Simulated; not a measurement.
# Field-gradient calculation of NiSi$_{16}$C$_{15}$ (charge −2) (part 1 of 2)

NiSi$_{16}$C$_{15}$ (defect cell, 32 atoms in the cell, total charge −2), computed with DFT, PBE, plane waves, PAW, spin-polarised.

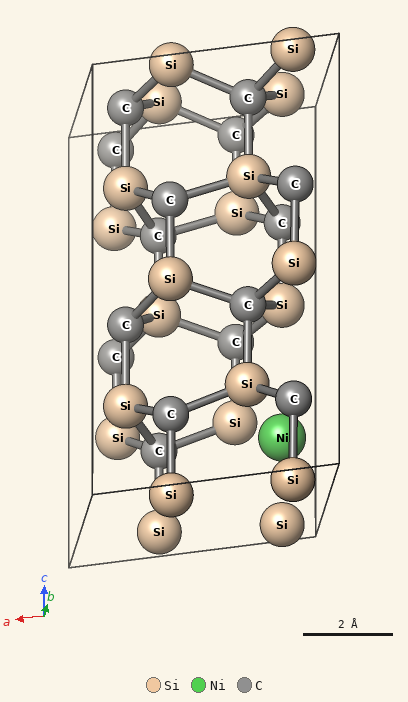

Fig. 1: The structure (ball-and-stick view of the cell of the calculation, seen at an oblique angle).

Input file
```yaml
crystal:
  lattice:
    - [6.152, 0.0, 0.0]
    - [-3.076, 5.327788284, 0.0]
    - [0.0, 0.0, 10.096]
  atoms:
    - { symbol: Si, position: [0.1672099577, 0.3337645745, -0.0164013465] }
    - { symbol: Si, position: [0.1673988832, 0.333861551, 0.4932820996] }
    - { symbol: Si, position: [0.1721201185, 0.8362149968, 0.0031514399] }
    - { symbol: Si, position: [0.1661201728, 0.8332285756, 0.5063791364] }
    - { symbol: Si, position: [0.6648488101, 0.3289665927, 0.0031438869] }
    - { symbol: Si, position: [0.6680315352, 0.335090333, 0.5063543409] }
    - { symbol: Si, position: [0.6648472376, 0.8361839834, 0.0031447278] }
    - { symbol: Si, position: [0.6680347687, 0.8332597981, 0.5063598377] }
    - { symbol: Si, position: [0.3422596076, 0.1588510727, 0.2627148235] }
    - { symbol: Si, position: [0.3349849884, 0.1661490556, 0.748183067] }
    - { symbol: Si, position: [0.3423173035, 0.6837843159, 0.2627364521] }
    - { symbol: Si, position: [0.3349888187, 0.6691633156, 0.7481803917] }
    - { symbol: Si, position: [0.8176854855, 0.1589716839, 0.2626106405] }
    - { symbol: Si, position: [0.8319907227, 0.166150098, 0.7481773688] }
    - { symbol: Si, position: [0.8339956136, 0.667134782, 0.2502088399] }
    - { symbol: Si, position: [0.8339984728, 0.6671566544, 0.756812906] }
    - { symbol: Ni, position: [0.167595079, 0.3339997347, 0.1859361451], spin: 2.0 }
    - { symbol: C, position: [0.1673422024, 0.3338356105, 0.6855654848] }
    - { symbol: C, position: [0.1686752499, 0.8344869866, 0.1906508109] }
    - { symbol: C, position: [0.1617428792, 0.8310327833, 0.6902143088] }
    - { symbol: C, position: [0.6666662979, 0.3324382386, 0.1906349711] }
    - { symbol: C, position: [0.6701114588, 0.3393922817, 0.6902098225] }
    - { symbol: C, position: [0.6666829562, 0.8345152613, 0.1906358738] }
    - { symbol: C, position: [0.6701139764, 0.8310308189, 0.6902108133] }
    - { symbol: C, position: [0.338991418, 0.162245815, 0.4489643517] }
    - { symbol: C, position: [0.3380258774, 0.1630218068, 0.930485407] }
    - { symbol: C, position: [0.3389947613, 0.6770780287, 0.4489788225] }
    - { symbol: C, position: [0.3380291781, 0.6753247794, 0.9304794173] }
    - { symbol: C, position: [0.8242451284, 0.1622778085, 0.4488985232] }
    - { symbol: C, position: [0.8257037404, 0.1630022418, 0.9304733737] }
    - { symbol: C, position: [0.8340458306, 0.6671801543, 0.4390270239] }
    - { symbol: C, position: [0.8339574204, 0.6671327279, 0.9435962381] }
magnetization:
  spin_polarized: true
total_charge: -2
kpoints:
  mp_grid: { grid: [4, 4, 2] }
scf:
  occupations: { method: fermi_dirac, width: 0.01 }
  mixing: { algorithm: anderson, beta: 0.3 }
hamiltonian:
  xc: pbe
  pseudopotentials: { kind: paw }
output:
  forces: true
  stress: true
  populations: true
  efg: { quadrupole_moments_barn: { Ni: 0.162 }, contact_densities: true }
```

Run as:
```bash
dft run input.yaml --threads 4 --pin off --max-ram 8192MiB --backend cpu --events-out ev --progress --plain --runs-dir out
```

Log
```
Engine: dft, x86_64-unknown-linux-gnu
Pseudopotentials: kind: paw
Pseudopotential: Si, paw, valence charge 4, recommended cutoff 420 eV (normal), Si.paw
Pseudopotential: Ni, paw, valence charge 18, recommended cutoff 420 eV (normal), Ni.paw
Pseudopotential: C, paw, valence charge 4, recommended cutoff 420 eV (normal), C.paw
Functional definition: PBE
  parameter kappa = 0.804
  parameter beta = 0.06672455060314922
  exchange = pbe_x(kappa = kappa, mu = beta*pi^2/3)
  correlation = pbe_c(beta = beta)
Crystal: 32 atoms, lattice volume = 330.912 Å³
Basis set: ecut = 420 eV, 6459 PW (Γ), exchange–correlation on 90×90×144 points (8 copies of the dense FFT grid, shifted against one another)
Bands: 105, of which v1, the nominal top of the filled ones, is band 72 counted from 1 (71 counted from 0)
Symmetry: 1 space group operations
Space group: P1 (ITA 1), of the structure as read, at distance tolerance 6.9e-5 Å
Magnetic group: BNS 1.1 (UNI 1), of the structure as read, at distance tolerance 6.9e-5 Å
k-points: 20 of 32 (time reversal used)
Non-local potential: Si, projectors of the file, l = 0: 2, l = 1: 2, l = 2: 2
Non-local potential: Ni, projectors of the file, l = 0: 3, l = 1: 2, l = 2: 3, l = 3: 1
Non-local potential: C, projectors of the file, l = 0: 2, l = 1: 2, l = 2: 1
PAW form: soft (Blöchl's): semilocal exchange-correlation on the pseudo side does not see the compensation charge
PAW one-centre angular grid: Si, 110 points (default); XC on 64 Gauss nodes
PAW one-centre angular grid: Ni, 590 points (default); XC on 64 Gauss nodes
PAW one-centre angular grid: C, 110 points (default); XC on 64 Gauss nodes
Initial density: superposition of atomic densities (chi_scale 0.1, normalization cell)
Starting moments: Σ|m| = 2 μB on 1 of 32 sites
Initial wavefunctions: pseudopotential atomic-orbital guess
Functional: x = pbe(κ = 0.804, μ = 0.2195149727645171), c = pbe(β = 0.06672455060314922)
SCF iter   1: F=—  HF=-19783.222014 eV  |F-HF|=—  |Δ(HF+E_count)|=         —  Δρ=1.16e-1 (↑1.16e-1 ↓7.37e-2)  dr2=1.07e2  dr2_m=4.49e0  M=0.577 μB ∫|m|=0.697 μB  β_m=0.42  ethr=3.10e-3  ⟨swp⟩=6.0  Hψ=18885  notcnv=0  defer=344
Mixer restart at iter 1: flushing history
preconditioner: auto → Kerker (q_TF=auto, 2.375 Å⁻¹)  [metal: Δε(μ)=0.013 eV  Ē_g=12.220 eV  σ=0.010 eV  W_gap=0.30  n_scr=72 (ndim 8)  ℏωp=23.8 eV  f_vac=0.000  D(μ)=10.06/eV (n_scr^D=66)]
spin=Collinear: Kerker preconditioning applied to the charge; magnetization (m = ρ↑ − ρ↓) channel mixes plain (no charge-response kernel on spin).
SCF iter   2: F=—  HF=-19760.445118 eV  |F-HF|=—  |Δ(HF+E_count)|=    2.28e1  Δρ=6.40e-2 (↑4.55e-2 ↓6.40e-2)  dr2=3.46e1  dr2_m=2.26e0  M=0.625 μB ∫|m|=0.635 μB  β_m=0.57  ethr=3.10e-3  ⟨swp⟩=3.8  Hψ=9667  notcnv=0  defer=1022  κ⁻¹=1.0e0(r=1)
preconditioner: auto → Resta (q_TF=auto, 2.375 Å⁻¹)  ε∞=5.0  [insulator: Δε(μ)=0.092 eV  Ē_g=11.915 eV  σ=0.010 eV  W_gap=0.67  n_scr=72 (ndim 8)  ℏωp=23.8 eV  f_vac=0.000  D(μ)=8.91/eV (n_scr^D=54)  ε∞_Penn≈5.0]
spin=Collinear: Resta preconditioning applied to the charge; magnetization (m = ρ↑ − ρ↓) channel mixes plain (no charge-response kernel on spin).
SCF iter   3: F=—  HF=-19755.906316 eV  |F-HF|=—  |Δ(HF+E_count)|=    4.54e0  Δρ=3.38e-2 (↑3.38e-2 ↓2.61e-2)  dr2=1.07e1  dr2_m=4.13e-1  M=0.598 μB ∫|m|=0.614 μB  β_m=0.85  ethr=3.10e-3  ⟨swp⟩=3.1  Hψ=8214  notcnv=0  defer=1030  κ⁻¹=2.4e-1(r=2)
SCF iter   4: F=—  HF=-19753.721765 eV  |F-HF|=—  |Δ(HF+E_count)|=    2.18e0  Δρ=1.29e-2 (↑1.20e-2 ↓1.29e-2)  dr2=1.48e0  dr2_m=4.29e-3  M=0.616 μB ∫|m|=0.624 μB  β_m=1.00  ethr=3.10e-3  ⟨swp⟩=2.0  Hψ=7362  notcnv=0  defer=1024  κ⁻¹=6.0e-4(r=3)
SCF iter   5: F=—  HF=-19754.367798 eV  |F-HF|=—  |Δ(HF+E_count)|=   6.46e-1  Δρ=3.04e-3 (↑3.04e-3 ↓2.63e-3)  dr2=1.05e-1  dr2_m=1.17e-3  M=0.722 μB ∫|m|=0.725 μB  β_m=1.00  ethr=1.03e-3  ⟨swp⟩=2.7  Hψ=6698  notcnv=0  defer=1018  κ⁻¹=4.3e-5(r=4)
SCF iter   6: F=—  HF=-19754.374982 eV  |F-HF|=—  |Δ(HF+E_count)|=   7.18e-3  Δρ=1.64e-3 (↑1.59e-3 ↓1.64e-3)  dr2=3.50e-2  dr2_m=5.97e-5  M=0.735 μB ∫|m|=0.739 μB  β_m=1.00  ethr=7.31e-5  ⟨swp⟩=2.0  Hψ=5052  notcnv=0  defer=1018  κ⁻¹=1.3e-5(r=5)
SCF iter   7: F=—  HF=-19754.364418 eV  |F-HF|=—  |Δ(HF+E_count)|=   1.06e-2  Δρ=7.70e-4 (↑7.70e-4 ↓7.69e-4)  dr2=3.67e-3  dr2_m=8.36e-5  M=0.738 μB ∫|m|=0.745 μB  β_m=1.00  ethr=2.43e-5  ⟨swp⟩=2.3  Hψ=7377  notcnv=0  defer=1018  κ⁻¹=1.0e-6(r=6)
SCF iter   8: F=—  HF=-19754.370575 eV  |F-HF|=—  |Δ(HF+E_count)|=   6.16e-3  Δρ=7.96e-4 (↑7.33e-4 ↓7.96e-4)  dr2=6.01e-3  dr2_m=5.28e-6  M=0.736 μB ∫|m|=0.742 μB  β_m=1.00  ethr=2.55e-6  ⟨swp⟩=2.1  Hψ=6780  notcnv=0  defer=1018  κ⁻¹=2.6e-7(r=7)
SCF iter   9: F=—  HF=-19754.371732 eV  |F-HF|=—  |Δ(HF+E_count)|=   1.16e-3  Δρ=4.16e-4 (↑3.78e-4 ↓4.16e-4)  dr2=1.86e-3  dr2_m=2.72e-6  M=0.732 μB ∫|m|=0.737 μB  β_m=1.00  ethr=2.55e-6  ⟨swp⟩=2.0  Hψ=4858  notcnv=0  defer=1018  κ⁻¹=4.2e-7(r=7)
SCF iter  10: F=—  HF=-19754.372017 eV  |F-HF|=—  |Δ(HF+E_count)|=   2.85e-4  Δρ=9.29e-5 (↑9.29e-5 ↓8.11e-5)  dr2=4.14e-5  dr2_m=4.49e-7  M=0.728 μB ∫|m|=0.733 μB  β_m=1.00  ethr=1.29e-6  ⟨swp⟩=2.0  Hψ=5394  notcnv=0  defer=1018  κ⁻¹=2.2e-7(r=7)
SCF iter  11: F=—  HF=-19754.372057 eV  |F-HF|=—  |Δ(HF+E_count)|=   4.08e-5  Δρ=6.75e-5 (↑6.18e-5 ↓6.75e-5)  dr2=2.77e-5  dr2_m=9.08e-8  M=0.728 μB ∫|m|=0.733 μB  β_m=1.00  ethr=2.88e-8  ⟨swp⟩=2.3  Hψ=6631  notcnv=0  defer=1018  κ⁻¹=1.2e-6(r=7)
SCF iter  12: F=—  HF=-19754.372079 eV  |F-HF|=—  |Δ(HF+E_count)|=   2.18e-5  Δρ=3.61e-5 (↑3.01e-5 ↓3.61e-5)  dr2=9.10e-6  dr2_m=4.93e-8  M=0.729 μB ∫|m|=0.734 μB  β_m=1.00  ethr=1.93e-8  ⟨swp⟩=2.0  Hψ=5907  notcnv=0  defer=1018  κ⁻¹=3.3e-6(r=7)
SCF iter  13: F=—  HF=-19754.372082 eV  |F-HF|=—  |Δ(HF+E_count)|=   2.77e-6  Δρ=5.70e-6 (↑5.63e-6 ↓5.70e-6)  dr2=3.43e-7  dr2_m=2.26e-9  M=0.729 μB ∫|m|=0.734 μB  β_m=1.00  ethr=6.32e-9  ⟨swp⟩=2.0  Hψ=4939  notcnv=0  defer=1018  κ⁻¹=1.3e-6(r=7)
SCF iter  14: F=—  HF=-19754.372082 eV  |F-HF|=—  |Δ(HF+E_count)|=   5.56e-8  Δρ=4.43e-6 (↑3.66e-6 ↓4.43e-6)  dr2=1.97e-7  dr2_m=1.73e-9  M=0.729 μB ∫|m|=0.734 μB  β_m=1.00  ethr=2.38e-10  ⟨swp⟩=2.0  Hψ=6675  notcnv=0  defer=1018  κ⁻¹=1.6e-6(r=7)
SCF iter  15: F=—  HF=-19754.372082 eV  |F-HF|=—  |Δ(HF+E_count)|=   4.86e-9  Δρ=1.59e-6 (↑1.58e-6 ↓1.59e-6)  dr2=1.64e-8  dr2_m=9.50e-11  M=0.729 μB ∫|m|=0.734 μB  β_m=1.00  ethr=1.37e-10  ⟨swp⟩=2.0  Hψ=4680  notcnv=0  defer=1018  κ⁻¹=4.0e-7(r=7)
iter 16 did not close the SCF: its close was put off for a magnetic moment that had not settled (scf_convergence_deferred on its scf_iter line)
SCF iter  16: F=-19754.372082 eV  HF=-19754.372082 eV  |F-HF|=3.75e-8  |Δ(HF+E_count)|=   1.95e-8  Δρ=2.39e-6 (↑1.97e-6 ↓2.39e-6)  dr2=5.57e-8  dr2_m=2.54e-10  M=0.729 μB ∫|m|=0.734 μB  β_m=1.00  ethr=1.14e-11  ⟨swp⟩=12.2  Hψ=24519  notcnv=0  κ⁻¹=1.9e-7(r=7)
SCF iter  17: F=-19754.372082 eV  HF=-19754.372082 eV  |F-HF|=4.91e-10  |Δ(HF+E_count)|=  9.42e-10  Δρ=4.20e-7 (↑3.86e-7 ↓4.20e-7)  dr2=1.52e-9  dr2_m=5.25e-12  M=0.729 μB ∫|m|=0.734 μB  ethr=1.14e-11  ⟨swp⟩=1.6  Hψ=9631  notcnv=0
SCF 1 converged in 17 iterations: F = -19754.372082 eV  dr2 = 1.52e-9
  greatest PAW one-centre occupation: 1.001 electrons in one spin orbital (limit 2), on the Ni atom at site 16 (counted from 0), in its partial waves of l = 1
```

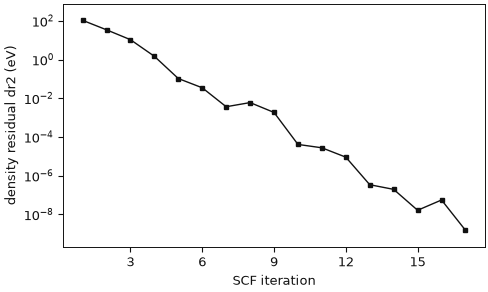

Fig. 2: Convergence of the self-consistent field: density residual dr2 against the SCF iteration. The residual comes down, with one marked jump up, by a factor of about 3, at step 16.

```
this state was not tested for a lower state beside it, because the mixer in use, unlike msr1, does not test its closes by its own steps (another_mixer; see scf.mixing.algorithm and scf.lower_state_search)
SCF converged after 17 iterations
Magnetization: 0.7291 μB (72.3646 up, 71.6354 down)
Absolute magnetization: 0.7348 μB (∫|ρ↑−ρ↓|, with the PAW one-centre terms)
Spin contamination: 0.0056 ħ² per cell (⟨S²⟩ above its minimum at these occupations)
Per-site moments (μB) at R_I (Å): [(0.0035143476798549737, 0.7824632149489265), (0.0024936225168422726, 0.7764747571634818), (0.0008931404743877736, 0.7794000454548333), (0.0014419493405348446, 0.7618874048860467), (0.0008949080059023818, 0.779426552850671), (0.0014452853858312467, 0.7619025162255726), (0.0008949372593241207, 0.7794280743529709), (0.0014453024717006517, 0.7618915342355046), (0.020776232543256834, 0.7739999991053802), (0.0015134121805144036, 0.7593373426675203), (0.020745604971551854, 0.7740021524211655), (0.001514337241637591, 0.7593232790124921), (0.02084386142648297, 0.7740262699867707), (0.0015003075495551603, 0.7593156636870978), (0.00162490438078355, 0.7762251278083403), (0.0014679430334184182, 0.7718429175570195), (0.08749172039149508, 0.8326098240358794), (-0.00042988009684740395, 0.7817288836035489), (0.025897886561966812, 0.7739999991053802), (0.0009114285269248895, 0.7656603963643281), (0.02597472519342571, 0.7740869006300177), (0.0009114643262338191, 0.765742928038765), (0.025937878537455897, 0.7740262699867707), (0.0009110410213147733, 0.7657243355337536), (0.002129803394342082, 0.7618898891786862), (0.00430084218707993, 0.7593373426675203), (0.0021283587207451453, 0.7618874048860467), (0.004296793050207114, 0.7593232790124921), (0.00214328047459785, 0.7619478293936289), (0.004280072515171866, 0.7593156636870978), (0.00023866864473282443, 0.7818457829763207), (-8.191783278472606e-5, 0.7778778701436383)]
Free energy (F): -19754.372082 eV
Harris-Foulkes:  -19754.372082 eV  (|F-HF|=4.91e-10)
Internal energy: -19754.369595 eV  (E = F + TS)
E sigma→0 (E₀):  -19754.370839 eV
Entropy (-TS):   -0.002487 eV (-0.078 meV/atom)
Fermi energy:    12.606195 eV
--- Per-component energies (eV) ---
  E_band       = 100.920991
  E_kinetic    = 2422.269399
  E_local      = -7412.561291  (includes V_loc(G=0)·N_el)
  E_nonlocal   = 1448.806062
  E_hartree    = 3072.671527
  E_xc         = -1754.557629
  E_vxc        = -1838.344635  (∫ρ·V_xc dr)
  E_paw        = -11324.237660  (= ΣΔE_a)
  E_vpaw       = -664.595812  (= ΣTr[D̂ρ^β])
  E_aug_tail   = 0.000724  (compensation charges beyond the density's cutoff)
  E_ewald      = -6206.760727
  E_smearing   = -0.002487  (= −TS)
  E_closure    = -0.000000  (closes the sum)
  E_deformation_potential = -37.234883  (in the stress; not in F)
  Σ components = -19754.372082   (vs F -19754.372082, Δ=0.00e0)
--- Forces (eV/Å), atoms counted from 1 ---
  atom   1  Si     0.00162303     0.00071303    -0.00237430
  atom   2  Si     0.00040509     0.00028812     0.00761059
  atom   3  Si     0.00587238     0.00327025    -0.00616115
  atom   4  Si     0.00189097     0.00087776     0.00347221
  atom   5  Si    -0.00012014    -0.00669070    -0.00637412
  atom   6  Si    -0.00002550    -0.00306234     0.00363487
  atom   7  Si    -0.00598934     0.00324860    -0.00665911
  atom   8  Si    -0.00224169     0.00134803     0.00360722
  atom   9  Si     0.00362955     0.00044515     0.00243246
  atom  10  Si     0.00293457    -0.00144058     0.00190640
  atom  11  Si     0.00104082     0.00247497     0.00234266
  atom  12  Si     0.00026119     0.00297133     0.00175054
  atom  13  Si    -0.00423832    -0.00079972     0.00586313
  atom  14  Si    -0.00307482    -0.00155178     0.00221178
  atom  15  Si    -0.00077477    -0.00061164     0.00308021
  atom  16  Si    -0.00091607    -0.00084356     0.00117945
  atom  17  Ni    -0.00005551    -0.00077228    -0.00259497
  atom  18  C     -0.00105486    -0.00118196    -0.01561496
  atom  19  C     -0.00662636    -0.00340731    -0.00036396
  atom  20  C     -0.00180269    -0.00066779     0.00197349
  atom  21  C     -0.00007097     0.00783377     0.00203723
  atom  22  C      0.00132524     0.00242259     0.00067219
  atom  23  C      0.00670993    -0.00405899     0.00139494
  atom  24  C      0.00278226     0.00026591     0.00087841
  atom  25  C      0.00049042    -0.00106303    -0.00914498
  atom  26  C      0.00239258    -0.00025825     0.00410460
  atom  27  C     -0.00034707     0.00111302    -0.00947058
  atom  28  C      0.00111002     0.00200852     0.00483554
  atom  29  C     -0.00269329    -0.00151316    -0.00738542
  atom  30  C     -0.00175041    -0.00075099     0.00517407
  atom  31  C     -0.00052702    -0.00031300     0.00929935
  atom  32  C     -0.00015918    -0.00029389    -0.00331872
  max |Σ_I F_I| component: 9.30e-7 eV/Å
--- Stress (GPa, compression-positive) ---
        4.535983      -0.005362       0.008294
       -0.005362       4.550037       0.006200
        0.008294       0.006200      11.735841
  P = ⅓ Tr σ = 6.9406 GPa (69.406 kbar)
```

Run time: the run behind this (32 atoms in its input) took 58 s on 4 threads of Intel Xeon Platinum 8488C (Sapphire Rapids), with a peak memory of 1.7 GiB. The host was shared, so the time is rough. The program was a development build.
